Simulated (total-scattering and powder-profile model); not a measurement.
# What X-rays and neutrons weigh differently in MgTi₂O₄

MgTi₂O₄ in the orthorhombic space group Imm2, with a = 3.899 Å, b = 4.217 Å and c = 9.219 Å (computed by DFT). Both functions were computed from this structure, cut at Q = 25 Å⁻¹.

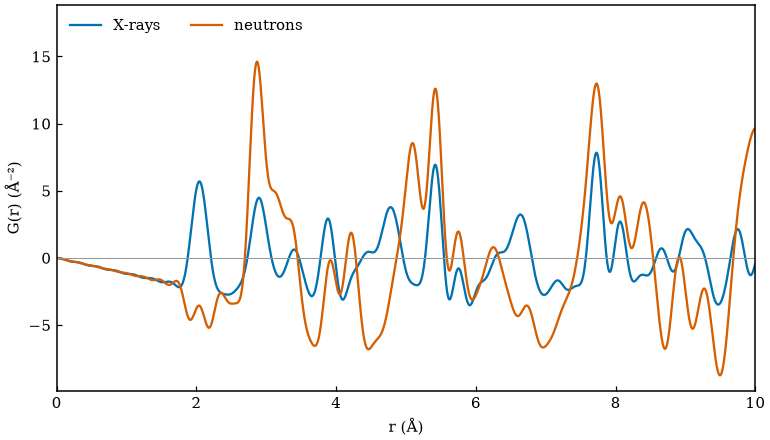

Every pair of atoms contributes at the same distance to both curves, but not with the same weight, since it counts by the product of what both atoms scatter. Mg–Ti pairs, nearest at 2.95 Å, have a weight of 1.67 with X-rays and −1.92 with neutrons (1 would be a pair of average scatterers). With a negative weight such pairs lower the curve where they lie. X-rays weigh atoms by their electrons (Ti 22, Mg 12 and O 8), neutrons by nuclear scattering lengths (Ti −3.4 fm, Mg 5.4 fm and O 5.8 fm). Whether MgTi₂O₄ takes this structure at room conditions isn't tested here.
